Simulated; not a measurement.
# EuGa$_{15}$O$_{24}$ (charge −1): single-point calculation (part 1 of 4)

The run: single-point calculation of EuGa$_{15}$O$_{24}$ (defect cell, 40 atoms in the cell, total charge −1). Method and program: DFT PBE+U, scalar-relativistic, plane waves, PAW, Ueff = 6 eV on Eu f, spin-polarised.

The structure derives from a Materials Project entry. It belongs to a series of runs on one base structure; here: search for the state of the open shells.

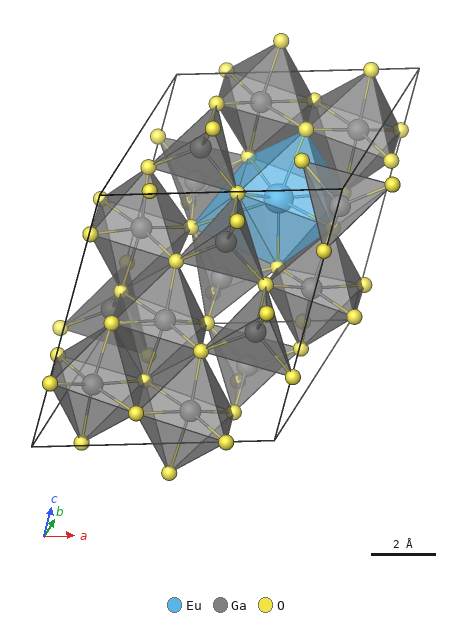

The structure as given in the input (polyhedral view of the cell of the calculation, seen at an oblique angle; polyhedra are completed across the faces of the cell). An atom can appear more than once, as a periodic image.

### The input
```yaml
crystal:
  lattice:
    - [-4.8290928629, -1.5416333702, -5.7151521777]
    - [-6.2270640114, 4.6249001107, -0.0062293263]
    - [1.3979711485, 6.166533481, -5.7089228515]
  atoms:
    - { symbol: Eu, position: [0.6214638214, 0.6790016643, 0.6459042158], spin: 6.0 }
    - { symbol: Ga, position: [0.9078688407, 0.4132063946, 0.4092244018] }
    - { symbol: Ga, position: [0.1533021074, 0.1598368972, 0.1671429162] }
    - { symbol: Ga, position: [0.3959844414, 0.9174123736, 0.9202935752] }
    - { symbol: Ga, position: [0.6024238993, 0.0860331352, 0.0859425676] }
    - { symbol: Ga, position: [0.8458953477, 0.833582015, 0.8389443605] }
    - { symbol: Ga, position: [0.1021338908, 0.58571094, 0.587383112] }
    - { symbol: Ga, position: [0.3506939352, 0.329967952, 0.3368981196] }
    - { symbol: Ga, position: [0.4673746337, 0.7102639029, 0.3193707484] }
    - { symbol: Ga, position: [0.7181539561, 0.466654401, 0.0815431488] }
    - { symbol: Ga, position: [0.9691414932, 0.2160999186, 0.829730974] }
    - { symbol: Ga, position: [0.2014561113, 0.9752723172, 0.5843533955] }
    - { symbol: Ga, position: [0.7927506897, 0.0385106808, 0.4192237721] }
    - { symbol: Ga, position: [0.0342470369, 0.7827241201, 0.1708431244] }
    - { symbol: Ga, position: [0.2694984158, 0.5227789051, 0.9325648261] }
    - { symbol: Ga, position: [0.5268021643, 0.2664067011, 0.6741385344] }
    - { symbol: O, position: [0.4838337415, 0.4656279898, 0.7727622437] }
    - { symbol: O, position: [0.744089266, 0.2469991519, 0.5069834891] }
    - { symbol: O, position: [0.0083813888, 0.984550418, 0.2593800724] }
    - { symbol: O, position: [0.2468580608, 0.7385056456, 0.0032664504] }
    - { symbol: O, position: [0.7517435842, 0.2624529636, 0.9926436889] }
    - { symbol: O, position: [0.990375051, 0.0106926314, 0.7487375587] }
    - { symbol: O, position: [0.276991849, 0.7506923456, 0.5064776321] }
    - { symbol: O, position: [0.4956576976, 0.5036639409, 0.2377084038] }
    - { symbol: O, position: [0.4078591155, 0.9366629775, 0.1533491628] }
    - { symbol: O, position: [0.6547313262, 0.6948645965, 0.9114479711] }
    - { symbol: O, position: [0.926400974, 0.4285658735, 0.6412898755] }
    - { symbol: O, position: [0.159570507, 0.1828813852, 0.3999771997] }
    - { symbol: O, position: [0.858816817, 0.8191892535, 0.5956889837] }
    - { symbol: O, position: [0.0943261066, 0.5652818405, 0.3447078112] }
    - { symbol: O, position: [0.3384974122, 0.307092054, 0.108983862] }
    - { symbol: O, position: [0.5894979608, 0.0580219587, 0.8541545045] }
    - { symbol: O, position: [0.0615229724, 0.593990672, 0.8253198796] }
    - { symbol: O, position: [0.3252021162, 0.3600871865, 0.5572336586] }
    - { symbol: O, position: [0.5785126236, 0.093925092, 0.3210771254] }
    - { symbol: O, position: [0.8273065003, 0.8616933907, 0.063802492] }
    - { symbol: O, position: [0.1745667678, 0.1537487324, 0.9387349944] }
    - { symbol: O, position: [0.3991530945, 0.9557097634, 0.6854276377] }
    - { symbol: O, position: [0.7005624935, 0.6525387268, 0.3836681972] }
    - { symbol: O, position: [0.9348473493, 0.3915108197, 0.1790894261] }
  host:
    lattice:
      - [6.2270640114, -1.5416333702, 0.0062293263]
      - [6.2270640114, 1.5416333702, 0.0062293263]
      - [-1.3979711485, 0.0, 5.7089228515]
    atoms:
      - { symbol: Ga, position: [0.3414968573, 0.3414968573, 0.6858235543] }
      - { symbol: Ga, position: [0.6585031427, 0.6585031427, 0.3141764457] }
      - { symbol: Ga, position: [0.9100739588, 0.9100739588, 0.205272259] }
      - { symbol: Ga, position: [0.0899260412, 0.0899260412, 0.794727741] }
      - { symbol: O, position: [0.5039749256, 0.5039749256, 0.743311173] }
      - { symbol: O, position: [0.4960250744, 0.4960250744, 0.256688827] }
      - { symbol: O, position: [0.8263039782, 0.8263039782, 0.4356635088] }
      - { symbol: O, position: [0.1736960218, 0.1736960218, 0.5643364912] }
      - { symbol: O, position: [0.1635085074, 0.1635085074, 0.1092008536] }
      - { symbol: O, position: [0.8364914926, 0.8364914926, 0.8907991464] }
total_charge: -1
basis:
  ecutwfc: 420
  xc_grid: 2
kpoints:
  mp_grid: { grid: [1, 1, 1], shift: [0.0, 0.0, 0.0] }
hamiltonian:
  xc: pbe
  hubbard: { sites: [{ species: Eu, l: f, u_eff: 6.0 }] }
scf:
  occupations: { method: gaussian, width: 0.02 }
output:
  forces: true
  stress: false
  eigenvalues: true
  populations: true
  hubbard: { sites: [{ species: Eu, l: f }] }
magnetization:
  spin_polarized: true
```

Run as:
```bash
dft run input.yaml --threads 8 --pin off --max-ram 16384MiB --backend cpu --events-out ev --progress --plain --runs-dir out
```

### What the program printed
```
Eu: projections on atomic orbitals take those of the free atom [Kr 4d10] 4f7 5s2 5p6 5d0 6s2, of charge +0.00 (hamiltonian.pseudopotentials.projection_atoms); the dataset's partial waves leave at most 1.0e-3 of an orbital's norm unspanned inside its sphere
Ga: projections on atomic orbitals take those of the free atom [Ar] 3d10 4s2 4p1, of charge +0.00 (hamiltonian.pseudopotentials.projection_atoms); the dataset's partial waves leave at most 1.1e-6 of an orbital's norm unspanned inside its sphere
O: projections on atomic orbitals take those of the free atom [He] 2s2 2p4, of charge +0.00 (hamiltonian.pseudopotentials.projection_atoms); the dataset's partial waves leave at most 1.9e-8 of an orbital's norm unspanned inside its sphere
Engine: dft, aarch64-unknown-linux-gnu
Pseudopotentials: kind: paw
Pseudopotential: Eu, paw, valence charge 17, recommended cutoff 420 eV (normal), Eu.paw
Pseudopotential: Ga, paw, valence charge 13, recommended cutoff 420 eV (normal), Ga.paw
Pseudopotential: O, paw, valence charge 6, recommended cutoff 420 eV (normal), O.paw
Functional definition: PBE
  parameter kappa = 0.804
  parameter beta = 0.06672455060314922
  exchange = pbe_x(kappa = kappa, mu = beta*pi^2/3)
  correlation = pbe_c(beta = beta)
Crystal: 40 atoms, lattice volume = 438.546 Å³
Basis set: ecut = 420 eV, 8573 PW (Γ), exchange–correlation on 108×108×120 points (8 copies of the dense FFT grid, shifted against one another)
Bands: 222, of which v1, the nominal top of the filled ones, is band 179 counted from 1 (178 counted from 0)
Symmetry: 1 space group operations
Space group: P1 (ITA 1), of the structure as read, at distance tolerance 7.6e-5 Å
Magnetic group: BNS 1.1 (UNI 1), of the structure as read, at distance tolerance 7.6e-5 Å
k-points: 1
Non-local potential: Eu, projectors of the file, l = 0: 3, l = 1: 2, l = 2: 2, l = 3: 3
Non-local potential: Ga, projectors of the file, l = 0: 2, l = 1: 2, l = 2: 3, l = 3: 1
Non-local potential: O, projectors of the file, l = 0: 2, l = 1: 2, l = 2: 1
PAW form: soft (Blöchl's): semilocal exchange-correlation on the pseudo side does not see the compensation charge
PAW one-centre angular grid: Eu, 590 points (default); XC on 64 Gauss nodes
PAW one-centre angular grid: Ga, 590 points (default); XC on 64 Gauss nodes
PAW one-centre angular grid: O, 110 points (default); XC on 64 Gauss nodes
Initial density: superposition of atomic densities (chi_scale 0.1, normalization cell, long waves kept (reshape's long-wave potential 0.43 eV rms))
Starting moments: Σ|m| = 6 μB on 1 of 40 sites
Initial wavefunctions: pseudopotential atomic-orbital guess
Functional: x = pbe(κ = 0.804, μ = 0.2195149727645171), c = pbe(β = 0.06672455060314922)
```

Run time: the PBE+U single point behind this (40 atoms in its input) took 47 s (wall time) on 8 threads of Arm Neoverse V2, with a peak memory of 1 GiB. The machine was shared, and the program was a development build.
